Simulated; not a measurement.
# LiNbO₃: single-point calculation

System: LiNbO₃ (R-3c, 10 atoms in the cell).
Method: DFT PBE, scalar-relativistic, plane waves, PAW, no spin polarisation.

The structure derives from a Materials Project entry. It belongs to a series of runs on one base structure; here: band edges sought over the zone. Figures and captions count atoms from 1; the log counts them from 0 in places.

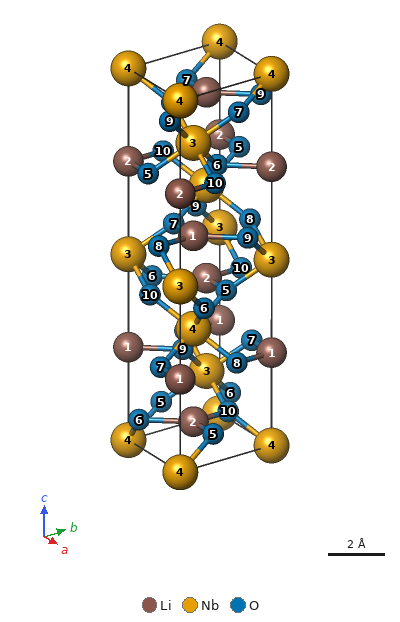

*The structure (ball-and-stick view of the cell 3 times as large as that of the calculation, set on its symmetry axes, seen slightly off an axis; atoms are numbered from 1 in the order of the input). An atom can appear more than once, as a periodic image.*

Near neighbours in the periodic cell (some may lie outside the picture): Li has 3 O at 1.99 Å; Nb has 6 O at 2.00 Å; O has 1 Li at 1.99 Å and 2 Nb at 2.00 Å.

### Input
```yaml
crystal:
  lattice:
    - [2.6115006926, 1.5077506279, 4.5982845429]
    - [-2.6115006926, 1.5077506279, 4.5982845429]
    - [0.0, -3.0155012558, 4.5982845429]
  atoms:
    - { symbol: Li, position: [0.25, 0.25, 0.25] }
    - { symbol: Li, position: [0.75, 0.75, 0.75] }
    - { symbol: Nb, position: [0.5, 0.5, 0.5] }
    - { symbol: Nb, position: [0.0, 0.0, 0.0] }
    - { symbol: O, position: [0.1303704233, 0.3696295767, 0.75] }
    - { symbol: O, position: [0.3696295767, 0.75, 0.1303704233] }
    - { symbol: O, position: [0.8696295767, 0.6303704233, 0.25] }
    - { symbol: O, position: [0.25, 0.8696295767, 0.6303704233] }
    - { symbol: O, position: [0.6303704233, 0.25, 0.8696295767] }
    - { symbol: O, position: [0.75, 0.1303704233, 0.3696295767] }
basis:
  ecutwfc: 420
  xc_grid: 2
kpoints:
  mp_grid: { grid: [6, 6, 6] }
  band_path: { path: [VBM, CBM], npoints: 2 }
hamiltonian:
  xc: pbe
scf:
  occupations: { method: gaussian, width: 0.01 }
output:
  forces: true
  stress: true
  eigenvalues: true
```

Command:
```bash
dft run input.yaml --threads 4 --pin off --max-ram 10240MiB --backend cpu --events-out ev --progress --plain --runs-dir out
```

### What the program printed
```
Engine: dft, x86_64-unknown-linux-gnu
Pseudopotentials: kind: paw
Pseudopotential: Li, paw, valence charge 3, recommended cutoff 420 eV (normal), Li.paw
Pseudopotential: Nb, paw, valence charge 13, recommended cutoff 420 eV (normal), Nb.paw
Pseudopotential: O, paw, valence charge 6, recommended cutoff 420 eV (normal), O.paw
Functional definition: PBE
  parameter kappa = 0.804
  parameter beta = 0.06672455060314922
  exchange = pbe_x(kappa = kappa, mu = beta*pi^2/3)
  correlation = pbe_c(beta = beta)
Crystal: 10 atoms, lattice volume = 108.634 Å³
Basis set: ecut = 420 eV, 2133 PW (Γ), exchange–correlation on 80×80×80 points (8 copies of the dense FFT grid, shifted against one another)
Bands: 44, of which v1, the nominal top of the filled ones, is band 34 counted from 1 (33 counted from 0)
Symmetry: 12 space group operations
Space group: R-3c (ITA 167), of the structure as read, at distance tolerance 4.8e-5 Å
k-points: 32 of 216
Non-local potential: Li, projectors of the file, l = 0: 3, l = 1: 2, l = 2: 1
Non-local potential: Nb, projectors of the file, l = 0: 3, l = 1: 2, l = 2: 2, l = 3: 1
Non-local potential: O, projectors of the file, l = 0: 2, l = 1: 2, l = 2: 1
PAW form: soft (Blöchl's): semilocal exchange-correlation on the pseudo side does not see the compensation charge
PAW one-centre angular grid: Li, 110 points (default); XC on 64 Gauss nodes
PAW one-centre angular grid: Nb, 590 points (default); XC on 64 Gauss nodes
PAW one-centre angular grid: O, 110 points (default); XC on 64 Gauss nodes
Initial density: superposition of atomic densities (neutral atoms: chi_scale 0, normalization atom), corrected by the library's trained network
Initial wavefunctions: pseudopotential atomic-orbital guess
Functional: x = pbe(κ = 0.804, μ = 0.2195149727645171), c = pbe(β = 0.06672455060314922)
SCF iter   1: F=—  HF=-12929.181214 eV  |F-HF|=—  |Δ(HF+E_count)|=         —  Δρ=1.34e-3  dr2=7.15e-4  ethr=1.77e-3  ⟨swp⟩=6.3  Hψ=5613  notcnv=0  defer=9
preconditioner: auto → Resta (q_TF=auto, 2.523 Å⁻¹)  ε∞=5.7  [insulator: Δε(μ)=2.510 eV  Ē_g=11.420 eV  σ=0.010 eV  W_gap=1.00  n_scr=26 (ndim 8)  ℏωp=24.7 eV  f_vac=0.011  D(μ)=0.00/eV (n_scr^D=0)  ε∞_Penn≈5.7]
SCF iter   2: F=—  HF=-12929.182264 eV  |F-HF|=—  |Δ(HF+E_count)|=   1.05e-3  Δρ=7.31e-4  dr2=2.35e-4  ethr=1.05e-6  ⟨swp⟩=2.1  Hψ=2863  notcnv=0  defer=109
SCF iter   3: F=—  HF=-12929.182711 eV  |F-HF|=—  |Δ(HF+E_count)|=   4.47e-4  Δρ=1.90e-4  dr2=2.60e-5  ethr=3.45e-7  ⟨swp⟩=2.0  Hψ=2166  notcnv=0  defer=109
SCF iter   4: F=—  HF=-12929.182712 eV  |F-HF|=—  |Δ(HF+E_count)|=   1.44e-6  Δρ=6.91e-5  dr2=6.37e-6  ethr=3.83e-8  ⟨swp⟩=2.1  Hψ=2041  notcnv=0  defer=109
SCF iter   5: F=—  HF=-12929.182715 eV  |F-HF|=—  |Δ(HF+E_count)|=   2.71e-6  Δρ=3.40e-5  dr2=1.60e-6  ethr=9.36e-9  ⟨swp⟩=2.5  Hψ=2408  notcnv=0  defer=109
SCF iter   6: F=—  HF=-12929.182715 eV  |F-HF|=—  |Δ(HF+E_count)|=   1.74e-7  Δρ=1.34e-5  dr2=2.41e-7  ethr=2.36e-9  ⟨swp⟩=2.0  Hψ=1493  notcnv=0  defer=109
SCF iter   7: F=-12929.182715 eV  HF=-12929.182715 eV  |F-HF|=8.91e-11  |Δ(HF+E_count)|=   2.63e-8  Δρ=3.02e-6  dr2=9.62e-9  ethr=1.47e-10  ⟨swp⟩=9.3  Hψ=5147  notcnv=0
SCF 1 converged in 7 iterations: F = -12929.182715 eV  dr2 = 9.62e-9
  greatest PAW one-centre occupation: 1.000 electrons in one spin orbital (limit 2), on the Li atom at site 1 (counted from 0), in its partial waves of l = 0
```

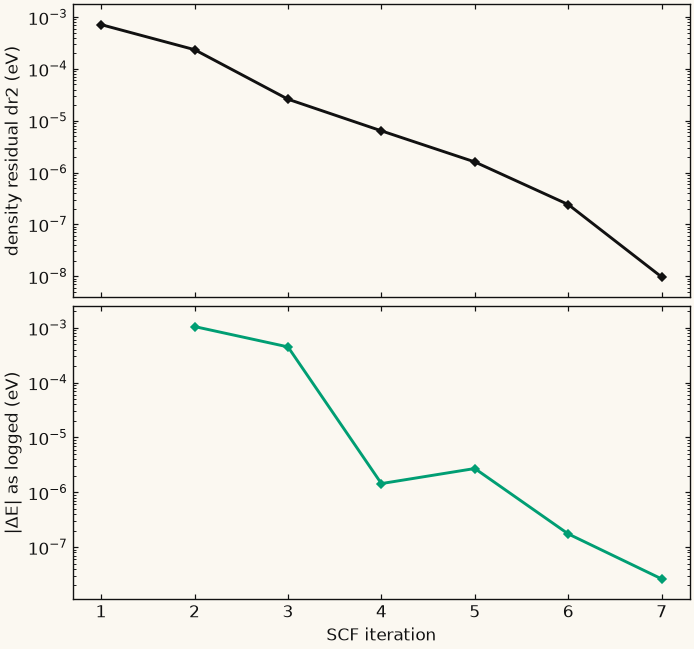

*Convergence of the self-consistent field: density residual dr2 and size of the energy change against the SCF iteration.*

The residual falls at every step.

```
NSCF: frozen V_eff on 32 k-points
NSCF: frozen V_eff on 32 k-points
NSCF: frozen V_eff on 32 k-points
NSCF: frozen V_eff on 32 k-points
NSCF: frozen V_eff on 16 k-points
NSCF: frozen V_eff on 15 k-points
NSCF: frozen V_eff on 22 k-points
NSCF: frozen V_eff on 17 k-points
NSCF: frozen V_eff on 11 k-points
NSCF: frozen V_eff on 7 k-points
NSCF: frozen V_eff on 6 k-points
NSCF: frozen V_eff on 14 k-points
NSCF: frozen V_eff on 2 k-points
NSCF: frozen V_eff on 3 k-points
SCF converged after 7 iterations
Free energy (F): -12929.182715 eV
Harris-Foulkes:  -12929.182715 eV  (|F-HF|=8.91e-11)
Internal energy: -12929.182715 eV  (E = F + TS)
E sigma→0 (E₀):  -12929.182715 eV
Fermi energy:    8.415335 eV
--- Per-component energies (eV) ---
  E_band       = -539.482605
  E_kinetic    = 1882.426777
  E_local      = -4331.824189  (includes V_loc(G=0)·N_el)
  E_nonlocal   = 448.271408
  E_hartree    = 1465.866174
  E_xc         = -817.015390
  E_vxc        = -1020.404374  (∫ρ·V_xc dr)
  E_paw        = -7133.207416  (= ΣΔE_a)
  E_vpaw       = -449.702039  (= ΣTr[D̂ρ^β])
  E_aug_tail   = 0.014546  (compensation charges beyond the density's cutoff)
  E_ewald      = -4443.714626
  E_smearing   = -0.000000  (= −TS)
  E_closure    = -0.000000  (closes the sum)
  Σ components = -12929.182715   (vs F -12929.182715, Δ=0.00e0)
--- Forces (eV/Å), atoms counted from 1 ---
  atom   1  Li    -0.00000000     0.00000000     0.00000000
  atom   2  Li     0.00000000     0.00000000     0.00000000
  atom   3  Nb     0.00000000    -0.00000000     0.00000000
  atom   4  Nb    -0.00000000     0.00000000     0.00000000
  atom   5  O      0.00002615     0.00000000    -0.00000000
  atom   6  O     -0.00001307    -0.00002264    -0.00000000
  atom   7  O     -0.00002615     0.00000000     0.00000000
  atom   8  O      0.00001307    -0.00002264    -0.00000000
  atom   9  O      0.00001307     0.00002264     0.00000000
  atom  10  O     -0.00001307     0.00002264     0.00000000
  max |Σ_I F_I| component: 3.47e-18 eV/Å
--- Stress (GPa, compression-positive) ---
       -0.005339       0.000000      -0.000000
       -0.000000      -0.005339      -0.000000
        0.000000      -0.000000      -0.005564
  P = ⅓ Tr σ = -0.0054 GPa (-0.054 kbar)
--- Band table (eV; the first three rows and the last of 32) ---
  k-point 0: bands = ["-47.3225", "-47.3088", "-35.7474", "-35.7457", "-23.5486", "-23.5486", "-23.5293", "-23.3899", "-23.3899", "-23.3488", "-9.8560", "-9.3305", "-9.3305", "-8.1520", "-8.1433", "-8.1433", "2.3328", "2.3328", "2.7011", "2.8410", "2.8410", "3.7343", "4.9278", "4.9278", "5.4947", "5.8435", "6.4072", "6.6853", "6.6853", "6.9122", "6.9122", "6.9599", "6.9599", "7.0908", "9.7163", "9.7163", "9.8845", "11.7814", "11.7814", "12.7320", "14.1601", "14.4730", "14.4730", "17.9456"]
  k-point 1: bands = ["-47.3215", "-47.3097", "-35.7473", "-35.7458", "-23.5390", "-23.5385", "-23.5177", "-23.4015", "-23.4010", "-23.3613", "-9.7519", "-9.2637", "-9.2600", "-8.2672", "-8.2392", "-8.2346", "2.5244", "2.5490", "2.8720", "2.9540", "2.9740", "3.7517", "4.7481", "4.8729", "5.2587", "5.7210", "6.1679", "6.3250", "6.5249", "6.7390", "6.8050", "6.8656", "7.0296", "7.1016", "9.9748", "10.0388", "10.1802", "11.8821", "11.8874", "12.5287", "14.4209", "14.5176", "14.5306", "17.5560"]
  k-point 2: bands = ["-47.3190", "-47.3122", "-35.7470", "-35.7461", "-23.5119", "-23.5104", "-23.4855", "-23.4325", "-23.4311", "-23.3952", "-9.4625", "-9.0818", "-9.0636", "-8.5898", "-8.4700", "-8.4687", "3.0275", "3.0446", "3.2587", "3.3565", "3.4534", "3.8529", "4.3227", "4.5804", "4.6387", "5.2493", "5.3718", "5.4706", "6.4395", "6.7447", "6.8008", "6.8044", "7.0320", "7.0463", "10.5896", "10.6359", "10.8180", "11.8026", "11.8236", "12.0394", "14.6785", "14.9375", "15.3408", "16.8044"]
  k-point 31: bands = ["-47.3156", "-47.3156", "-35.7466", "-35.7466", "-23.4707", "-23.4707", "-23.4707", "-23.4707", "-23.4422", "-23.4422", "-9.0604", "-9.0604", "-8.7734", "-8.7734", "-8.7734", "-8.7734", "3.5245", "3.5245", "3.5245", "3.5245", "3.9894", "3.9894", "4.3401", "4.3401", "4.3401", "4.3401", "4.7832", "4.7832", "6.5673", "6.5673", "6.8642", "6.8642", "6.8642", "6.8642", "11.3087", "11.3087", "11.5627", "11.5627", "11.5627", "11.5627", "15.7120", "15.7120", "15.7120", "15.7120"]
```

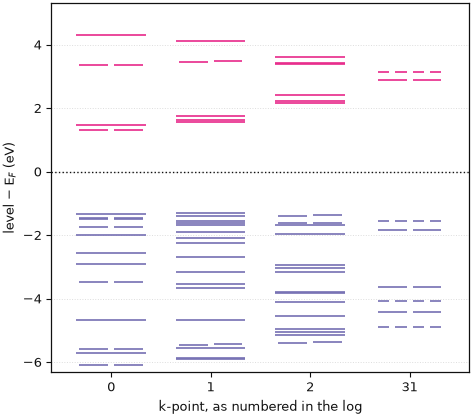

*Kohn–Sham levels near the Fermi level (dotted) at the few k-points that the log prints; levels within 0.02 eV of each other stand side by side.*

Among these points the highest filled and lowest empty levels are 2.61 eV apart; the gap on the full mesh, 2.51 eV, has an edge at a point that isn't printed.

### Results in brief

```json
{"quantity": "outcome", "value": "converged"}
{"quantity": "space group (tolerance 0.01 Å)", "value": "R-3c (167)"}
{"quantity": "electrons treated", "value": "68"}
{"quantity": "free energy", "value": "−12929.1827 eV"}
{"quantity": "Fermi energy", "value": "8.415 eV"}
{"quantity": "gap on the k-point mesh", "value": "2.51 eV"}
{"quantity": "gap on the band path", "value": "2.50 eV"}
{"quantity": "pressure", "value": "−0.01 GPa"}
{"quantity": "largest force (length of the vector)", "value": "under 0.001 eV/Å"}
{"quantity": "hardware", "value": "4 threads of Intel Xeon (Granite Rapids), 32 GiB of memory available, shared host"}
{"quantity": "wall time", "value": "4.1 s (CPU time 15 s)"}
{"quantity": "peak memory", "value": "0.57 GiB"}
```
